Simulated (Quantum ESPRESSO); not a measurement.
# Mn3Si: parallel and opposed starts

Wanted: the moments of Mn3Si and the energy of each order that was tried.

Calculated with Quantum ESPRESSO 7.5; PBE; plane waves with GBRV 1.5 PBE potentials, no spin-orbit coupling.

## (1) Starting point

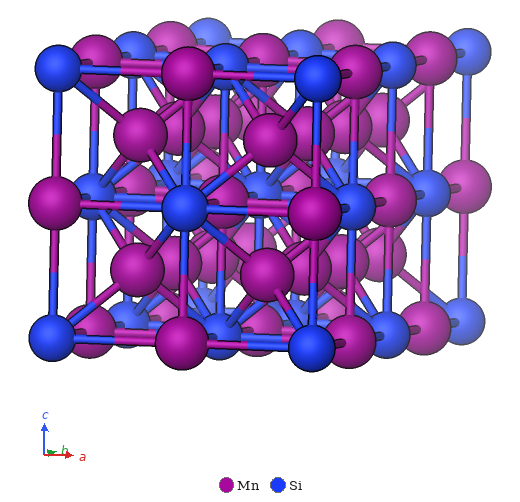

The starting structure, seen slightly off an axis (manganese purple, silicon blue). 1×2×1 cells are drawn. This picture shows the conventional cell, with its axes. Some periodic images of atoms are drawn too.

The cell comes from the Crystallography Open Database.

## (2) Run 1, typed as ferro +++

The signs are those of the starting moments on the seeded atoms, the atoms that are given a moment.

pw.in reads:

```
&CONTROL
  calculation = 'scf'
  prefix = 'pwscf'
  outdir = './tmp'
  pseudo_dir = './pseudo'
  disk_io = 'nowf'
/
&SYSTEM
  ibrav = 0
  celldm(1) = 8
  nat = 4
  ntyp = 2
  ecutwfc = 40
  ecutrho = 280
  nbnd = 39
  occupations = 'smearing'
  smearing = 'fd'
  degauss = 0.00734986
  nspin = 2
  starting_magnetization(1) = 0.2333
  starting_magnetization(2) = 0
/
&ELECTRONS
  conv_thr = 8d-09
  electron_maxstep = 150
  mixing_beta = 0.3
/
ATOMIC_SPECIES
Mn     54.9380 mn_pbe_v1.5.uspp.F.UPF
Si     28.0850 si_pbe_v1.uspp.F.UPF
CELL_PARAMETERS alat
   0.0000000000000    0.6758133053193    0.6758133053193
   0.6758133053193    0.0000000000000    0.6758133053193
   0.6758133053193    0.6758133053193    0.0000000000000
ATOMIC_POSITIONS crystal
Mn      0.5000000000    0.5000000000    0.5000000000
Mn      0.2500000000    0.2500000000    0.2500000000
Mn      0.7500000000    0.7500000000    0.7500000000
Si      0.0000000000    0.0000000000    0.0000000000
K_POINTS automatic
10 10 10 0 0 0
```

Run with:

```
OMP_NUM_THREADS=1 mpirun -n 4 pw.x -nk 4 -in pw.in > pw.out
```

The program printed:

```text
Program PWSCF v.7.5 starts

     Message from routine setup:
     using ibrav=0 with symmetry is DISCOURAGED, use correct ibrav instead

     K-points division:     npool     =       4
     Subspace diagonalization in iterative solution of the eigenvalue problem:

     G-vector sticks info
     --------------------
     sticks:   dense  smooth     PW     G-vecs:    dense   smooth      PW
     Sum        1135     649    199                25101    10849    1917

     Using Slab Decomposition

     bravais-lattice index     =            0
     lattice parameter (alat)  =       8.0000  a.u.
     unit-cell volume          =     316.0677 (a.u.)^3
     number of atoms/cell      =            4
     number of atomic types    =            2
     number of electrons       =        49.00
     number of Kohn-Sham states=           39
     kinetic-energy cutoff     =      40.0000  Ry
     charge density cutoff     =     280.0000  Ry
     scf convergence threshold =      8.0E-09
     mixing beta               =       0.3000
     number of iterations used =            8  plain     mixing
     Exchange-correlation= SLA  PW   PBE  PBE
                           (   1   4   3   4   0   0   0)

     celldm(1)=   8.000000  celldm(2)=   0.000000  celldm(3)=   0.000000
     celldm(4)=   0.000000  celldm(5)=   0.000000  celldm(6)=   0.000000

     crystal axes: (cart. coord. in units of alat)
               a(1) = (   0.000000   0.675813   0.675813 )
               a(2) = (   0.675813   0.000000   0.675813 )
               a(3) = (   0.675813   0.675813   0.000000 )

     reciprocal axes: (cart. coord. in units 2 pi/alat)
               b(1) = ( -0.739849  0.739849  0.739849 )
               b(2) = (  0.739849 -0.739849  0.739849 )
               b(3) = (  0.739849  0.739849 -0.739849 )

     PseudoPot. # 1 for Mn read from file:
     mn_pbe_v1.5.uspp.F.UPF
     Pseudo is Ultrasoft + core correction, Zval = 15.0
     Generated by new atomic code, or converted to UPF format
     Using radial grid of  859 points,  6 beta functions with:
                l(1) =   0
                l(2) =   0
                l(3) =   1
                l(4) =   1
                l(5) =   2
                l(6) =   2
     Q(r) pseudized with  8 coefficients,  rinner =    0.950   0.950   0.950
                                                       0.950   0.950

     PseudoPot. # 2 for Si read from file:
     si_pbe_v1.uspp.F.UPF
     Pseudo is Ultrasoft + core correction, Zval =  4.0
     Generated by new atomic code, or converted to UPF format
     Using radial grid of  899 points,  6 beta functions with:
                l(1) =   0
                l(2) =   0
                l(3) =   1
                l(4) =   1
                l(5) =   2
                l(6) =   2
     Q(r) pseudized with  8 coefficients,  rinner =    0.900   0.900   0.900
                                                       0.900   0.900

     atomic species   valence    mass     pseudopotential
     Mn               15.00    54.93800     Mn( 1.00)
     Si                4.00    28.08500     Si( 1.00)

     Starting magnetic structure
     atomic species   magnetization
     Mn              0.233
     Si              0.000

     48 Sym. Ops., with inversion, found

   Cartesian axes

     site n.     atom                  positions (alat units)
         1        Mn     tau(   1) = (   0.6758133   0.6758133   0.6758133  )
         2        Mn     tau(   2) = (   0.3379067   0.3379067   0.3379067  )
         3        Mn     tau(   3) = (   1.0137200   1.0137200   1.0137200  )
         4        Si     tau(   4) = (   0.0000000   0.0000000   0.0000000  )

     number of k points=    47  Fermi-Dirac smearing, width (Ry)=  0.0073
                       cart. coord. in units 2pi/alat
        k(    1) = (   0.0000000   0.0000000   0.0000000), wk =   0.0010000
        k(    2) = (   0.0739849   0.0739849  -0.0739849), wk =   0.0080000
        k(    3) = (   0.1479699   0.1479699  -0.1479699), wk =   0.0080000
        k(    4) = (   0.2219548   0.2219548  -0.2219548), wk =   0.0080000
        k(    5) = (   0.2959397   0.2959397  -0.2959397), wk =   0.0080000
        [... 42 further k-points ...]

     Dense  grid:    25101 G-vectors     FFT dimensions: (  45,  45,  45)

     Smooth grid:    10849 G-vectors     FFT dimensions: (  32,  32,  32)

     Check: negative core charge=   -0.000059
     Generating pointlists ...
     new r_m :   0.2414 (alat units)  1.9314 (a.u.) for type    1
     new r_m :   0.2414 (alat units)  1.9314 (a.u.) for type    2

     Initial potential from superposition of free atoms

     starting charge      47.4991, renormalised to      49.0000
     Starting wfcs are   43 randomized atomic wfcs

     Self-consistent Calculation

     iteration #  1     ecut=    40.00 Ry     beta= 0.30
     Davidson diagonalization with overlap
     ethr =  1.00E-02,  avg # of iterations =  4.9

     total energy              =    -642.09076868 Ry
     estimated scf accuracy    <       4.89079958 Ry

     total magnetization       =     4.61 Bohr mag/cell
     absolute magnetization    =     4.82 Bohr mag/cell

     iteration #  2     ecut=    40.00 Ry     beta= 0.30
     Davidson diagonalization with overlap
     ethr =  9.98E-03,  avg # of iterations =  2.0

     total energy              =    -642.89632476 Ry
     estimated scf accuracy    <       1.45199159 Ry

     total magnetization       =     6.67 Bohr mag/cell
     absolute magnetization    =     7.01 Bohr mag/cell

     iteration #  3     ecut=    40.00 Ry     beta= 0.30
     Davidson diagonalization with overlap
     ethr =  2.96E-03,  avg # of iterations =  1.5

     total energy              =    -642.98779487 Ry
     estimated scf accuracy    <       4.66911857 Ry

     total magnetization       =     6.63 Bohr mag/cell
     absolute magnetization    =     6.74 Bohr mag/cell

     [... further iterations left out ...]

     iteration # 75     ecut=    40.00 Ry     beta= 0.30
     Davidson diagonalization with overlap
     ethr =  1.06E-09,  avg # of iterations =  2.2

     total energy              =    -643.31444620 Ry
     estimated scf accuracy    <       0.00000063 Ry

     total magnetization       =     1.03 Bohr mag/cell
     absolute magnetization    =     4.58 Bohr mag/cell

     iteration # 76     ecut=    40.00 Ry     beta= 0.30
     Davidson diagonalization with overlap
     ethr =  1.06E-09,  avg # of iterations =  2.0

     total energy              =    -643.31444753 Ry
     estimated scf accuracy    <       0.00000003 Ry

     total magnetization       =     1.03 Bohr mag/cell
     absolute magnetization    =     4.57 Bohr mag/cell

     iteration # 77     ecut=    40.00 Ry     beta= 0.30
     Davidson diagonalization with overlap
     ethr =  5.76E-11,  avg # of iterations =  2.0

     total energy              =    -643.31444754 Ry
     estimated scf accuracy    <       0.00000002 Ry

     total magnetization       =     1.03 Bohr mag/cell
     absolute magnetization    =     4.57 Bohr mag/cell

     iteration # 78     ecut=    40.00 Ry     beta= 0.30
     Davidson diagonalization with overlap
     ethr =  3.44E-11,  avg # of iterations =  1.5

     Magnetic moment per site  (integrated on atomic sphere of radius R)
     atom   1 (R=0.241)  charge= 13.3166  magn=  2.6044
     atom   2 (R=0.241)  charge= 13.3895  magn= -0.8316
     atom   3 (R=0.241)  charge= 13.3895  magn= -0.8316
     atom   4 (R=0.241)  charge=  2.1379  magn=  0.0433

     End of self-consistent calculation

     [... lines left out ...]
     the Fermi energy is    17.1609 ev

!    total energy              =    -643.31444756 Ry
     estimated scf accuracy    <          6.7E-10 Ry
     smearing contrib. (-TS)   =      -0.00711157 Ry
     internal energy E=F+TS    =    -643.30733599 Ry

     The total energy is F=E-TS. E is the sum of the following terms:
     one-electron contribution =    -302.79848172 Ry
     hartree contribution      =     178.62922134 Ry
     xc contribution           =     -84.15344243 Ry
     ewald contribution        =    -434.98463318 Ry

     total magnetization       =     1.03 Bohr mag/cell
     absolute magnetization    =     4.58 Bohr mag/cell

     convergence has been achieved in  78 iterations

=------------------------------------------------------------------------------=
   JOB DONE.
=------------------------------------------------------------------------------=
```

It took 4.7 min on 4 MPI ranks of Arm Neoverse N1, shared host; peak memory 0.41 GiB.

Spin moment in the atom's sphere by atom:

| atom | spin moment in the atom's sphere (μB) |
| --- | --- |
| Mn1 | 2.60 |
| Mn2 | -0.83 |
| Mn3 | -0.83 |
| Si4 | 0.04 |

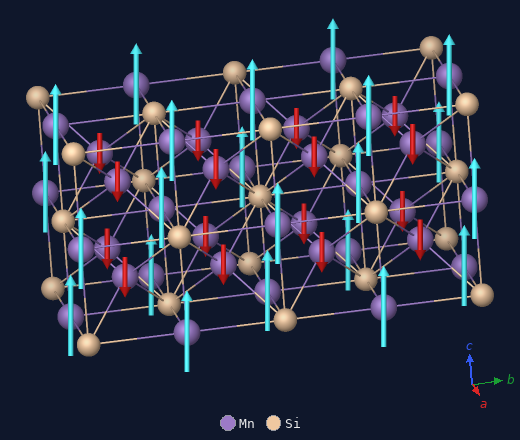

Spin moment in the atom's sphere as arrows, the longest 2.60 μB. Up and down stand for the sign. Arrows give size and sign along the axis of quantisation, drawn up and down the page. Each arrow also spans its atom, so small moments look longer than they are. The two directions have two colours. 1×2×1 conventional cells are drawn. Some periodic images of atoms are drawn too.

Read from the output:

```yaml
smearing_term_ts: 0.09676 eV
magnetization: 1.027 μB
absolute_magnetization: 4.575 μB
final_state: ferrimagnetic
```

The typed signs were not kept.

## (3) Run 2, typed as antiferro q=(0,1/2,1/2) +−+−−+

This order needs a doubled cell of 8 atoms. The wavevector q is in fractions of the reciprocal vectors of the crystal's primitive cell, as the cells of these inputs are built from it; moments change sign between cells as cos(2π q·R).

pw.in reads:

```
&CONTROL
  calculation = 'scf'
  prefix = 'pwscf'
  outdir = './tmp'
  pseudo_dir = './pseudo'
  disk_io = 'nowf'
/
&SYSTEM
  ibrav = 0
  celldm(1) = 8
  nat = 8
  ntyp = 3
  ecutwfc = 40
  ecutrho = 280
  nbnd = 62
  occupations = 'smearing'
  smearing = 'fd'
  degauss = 0.00734986
  nspin = 2
  starting_magnetization(1) = 0.2333
  starting_magnetization(2) = -0.2333
  starting_magnetization(3) = 0
/
&ELECTRONS
  conv_thr = 1.6d-08
  electron_maxstep = 150
  mixing_beta = 0.3
/
ATOMIC_SPECIES
Mn1    54.9380 mn_pbe_v1.5.uspp.F.UPF
Mn2    54.9380 mn_pbe_v1.5.uspp.F.UPF
Si     28.0850 si_pbe_v1.uspp.F.UPF
CELL_PARAMETERS alat
   0.0000000000000    0.6758133053193    0.6758133053193
   1.3516266106386    0.0000000000000    1.3516266106386
   1.3516266106386    0.6758133053193    0.6758133053193
ATOMIC_POSITIONS crystal
Mn1     0.5000000000    0.0000000000    0.5000000000
Mn2     0.5000000000    0.5000000000    0.5000000000
Mn1     0.2500000000    0.0000000000    0.2500000000
Mn2     0.2500000000    0.5000000000    0.2500000000
Mn2     0.7500000000    0.0000000000    0.7500000000
Mn1     0.7500000000    0.5000000000    0.7500000000
Si      0.0000000000    0.0000000000    0.0000000000
Si      0.0000000000    0.5000000000    0.0000000000
K_POINTS automatic
10 5 10 0 0 0
```

The program printed:

```text
[banner, memory and clock lines left out]
Program PWSCF v.7.5 starts

     Message from routine setup:
     using ibrav=0 with symmetry is DISCOURAGED, use correct ibrav instead

     bravais-lattice index     =            0
     lattice parameter (alat)  =       8.0000  a.u.
     unit-cell volume          =     632.1355 (a.u.)^3
     number of atoms/cell      =            8
     number of atomic types    =            3
     number of electrons       =        98.00
     number of Kohn-Sham states=           62
     kinetic-energy cutoff     =      40.0000  Ry
     charge density cutoff     =     280.0000  Ry
     scf convergence threshold =      1.6E-08
     mixing beta               =       0.3000
     number of iterations used =            8  plain     mixing
     Exchange-correlation= SLA  PW   PBE  PBE
                           (   1   4   3   4   0   0   0)

     celldm(1)=   8.000000  celldm(2)=   0.000000  celldm(3)=   0.000000
     celldm(4)=   0.000000  celldm(5)=   0.000000  celldm(6)=   0.000000

     crystal axes: (cart. coord. in units of alat)
               a(1) = (   0.000000   0.675813   0.675813 )
               a(2) = (   1.351627   0.000000   1.351627 )
               a(3) = (   1.351627   0.675813   0.675813 )

     reciprocal axes: (cart. coord. in units 2 pi/alat)
               b(1) = ( -0.739849  0.739849  0.739849 )
               b(2) = ( -0.000000 -0.739849  0.739849 )
               b(3) = (  0.739849  0.739849 -0.739849 )

     PseudoPot. # 1 for Mn read from file:
     mn_pbe_v1.5.uspp.F.UPF
     Pseudo is Ultrasoft + core correction, Zval = 15.0

     PseudoPot. # 2 for Mn read from file:
     mn_pbe_v1.5.uspp.F.UPF
     Pseudo is Ultrasoft + core correction, Zval = 15.0

     PseudoPot. # 3 for Si read from file:
     si_pbe_v1.uspp.F.UPF
     Pseudo is Ultrasoft + core correction, Zval =  4.0

     atomic species   valence    mass     pseudopotential
     Mn1              15.00    54.93800     Mn( 1.00)
     Mn2              15.00    54.93800     Mn( 1.00)
     Si                4.00    28.08500     Si( 1.00)

     Starting magnetic structure
     atomic species   magnetization
     Mn1             0.233
     Mn2            -0.233
     Si              0.000

      8 Sym. Ops. (no inversion) found

   Cartesian axes

     site n.     atom                  positions (alat units)
         1        Mn1    tau(   1) = (   0.6758133   0.6758133   0.6758133  )
         2        Mn2    tau(   2) = (   1.3516266   0.6758133   1.3516266  )
         3        Mn1    tau(   3) = (   0.3379067   0.3379067   0.3379067  )
         4        Mn2    tau(   4) = (   1.0137200   0.3379067   1.0137200  )
         5        Mn2    tau(   5) = (   1.0137200   1.0137200   1.0137200  )
         6        Mn1    tau(   6) = (   1.6895333   1.0137200   1.6895333  )
         7        Si     tau(   7) = (   0.0000000   0.0000000   0.0000000  )
         8        Si     tau(   8) = (   0.6758133   0.0000000   0.6758133  )

     number of k points=    63  Fermi-Dirac smearing, width (Ry)=  0.0073
                       cart. coord. in units 2pi/alat
        k(    1) = (   0.0000000   0.0000000   0.0000000), wk =   0.0020000
        k(    2) = (   0.0739849   0.0739849  -0.0739849), wk =   0.0160000
        k(    3) = (   0.1479699   0.1479699  -0.1479699), wk =   0.0160000
        k(    4) = (   0.2219548   0.2219548  -0.2219548), wk =   0.0160000
        k(    5) = (   0.2959397   0.2959397  -0.2959397), wk =   0.0160000
        [... 58 further k-points ...]

     Dense  grid:    50113 G-vectors     FFT dimensions: (  45,  81,  72)

     Smooth grid:    21615 G-vectors     FFT dimensions: (  32,  64,  54)

     Check: negative core charge=   -0.000059
     Generating pointlists ...
     new r_m :   0.2414 (alat units)  1.9314 (a.u.) for type    1
     new r_m :   0.2414 (alat units)  1.9314 (a.u.) for type    2
     new r_m :   0.2414 (alat units)  1.9314 (a.u.) for type    3

     Initial potential from superposition of free atoms

     starting charge      94.9981, renormalised to      98.0000
     Starting wfcs are   86 randomized atomic wfcs

     Self-consistent Calculation

     iteration #  1     ecut=    40.00 Ry     beta= 0.30
     Davidson diagonalization with overlap
     ethr =  1.00E-02,  avg # of iterations =  2.4

     total energy              =   -1284.87363664 Ry
     estimated scf accuracy    <       8.20068419 Ry

     total magnetization       =     0.00 Bohr mag/cell
     absolute magnetization    =    11.60 Bohr mag/cell

     iteration #  2     ecut=    40.00 Ry     beta= 0.30
     Davidson diagonalization with overlap
     ethr =  8.37E-03,  avg # of iterations =  2.2

     total energy              =   -1286.45452451 Ry
     estimated scf accuracy    <       0.25423939 Ry

     total magnetization       =    -0.00 Bohr mag/cell
     absolute magnetization    =    15.70 Bohr mag/cell

     [... further iterations left out ...]

     iteration # 50     ecut=    40.00 Ry     beta= 0.30
     Davidson diagonalization with overlap
     ethr =  1.21E-10,  avg # of iterations =  4.0

     total energy              =   -1286.61913162 Ry
     estimated scf accuracy    <       0.00000009 Ry

     total magnetization       =    -0.01 Bohr mag/cell
     absolute magnetization    =     5.43 Bohr mag/cell

     iteration # 51     ecut=    40.00 Ry     beta= 0.30
     Davidson diagonalization with overlap
     ethr =  8.81E-11,  avg # of iterations =  4.9

     Magnetic moment per site  (integrated on atomic sphere of radius R)
     atom   1 (R=0.241)  charge= 13.3205  magn=  2.2205
     atom   2 (R=0.241)  charge= 13.3201  magn= -2.2194
     atom   3 (R=0.241)  charge= 13.3867  magn= -0.0019
     atom   4 (R=0.241)  charge= 13.3865  magn= -0.0008
     atom   5 (R=0.241)  charge= 13.3867  magn= -0.0008
     atom   6 (R=0.241)  charge= 13.3864  magn= -0.0019
     atom   7 (R=0.241)  charge=  2.1312  magn= -0.0006
     atom   8 (R=0.241)  charge=  2.1312  magn=  0.0007

     End of self-consistent calculation

     Number of k-points >= 100: set verbosity='high' to print the bands.

     the Fermi energy is    16.9625 ev

!    total energy              =   -1286.61913287 Ry
     estimated scf accuracy    <       0.00000001 Ry
     smearing contrib. (-TS)   =      -0.02032576 Ry
     internal energy E=F+TS    =   -1286.59880710 Ry

     The total energy is F=E-TS. E is the sum of the following terms:
     one-electron contribution =    -605.50703166 Ry
     hartree contribution      =     357.00281329 Ry
     xc contribution           =    -168.12532237 Ry
     ewald contribution        =    -869.96926636 Ry

     total magnetization       =    -0.00 Bohr mag/cell
     absolute magnetization    =     5.43 Bohr mag/cell

     convergence has been achieved in  51 iterations
```

Wall time 31 min (4 MPI ranks); peak memory 0.93 GiB; 2.1 h of CPU time.

Spin moment in the atom's sphere by atom:

| atom | spin moment in the atom's sphere (μB) |
| --- | --- |
| Mn1 | 2.22 |
| Mn2 | -2.22 |
| Mn3 | 0.00 |
| Mn4 | 0.00 |
| Mn5 | 0.00 |
| Mn6 | 0.00 |
| Si7 | 0.00 |
| Si8 | 0.00 |

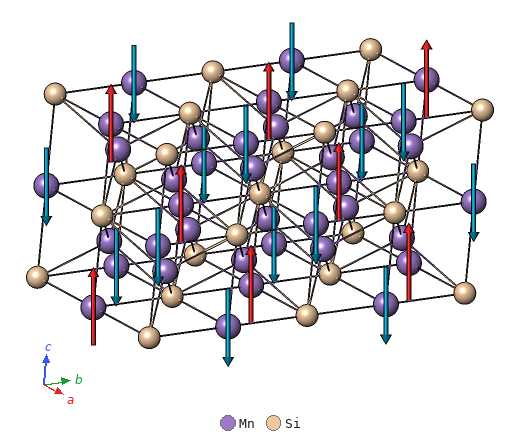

Spin moment in the atom's sphere as arrows, the longest 2.22 μB. Up and down stand for the sign. Arrows give size and sign along the axis of quantisation, drawn up and down the page. The two directions have two colours. 1×2×1 conventional cells are drawn. Some periodic images of atoms are drawn too.

Numbers from this step:

```
smearing term TS       : 0.2765 eV
magnetization          : 0 μB
absolute magnetization : 5.428 μB
final state            : antiferromagnetic
```

The typed signs were not kept.

(Continued in part 2 of 2.)

[Logs and program files are shortened in this print: banners, set-up blocks, solver, clock and traceback lines can be left out without a mark of their own.]

[Logs are printed without paths, hosts, clocks, repeated set-up lines and the standing remarks that a program may print on its own settings, such as how far it seeks lower states.]

[Hosts, paths, dates, database ids (printed as entryN), source tags and the programs' standing remarks are cut or masked in the printed files.]

[Where a cell is said to come from a database of computed structures, the database is the Materials Project.]
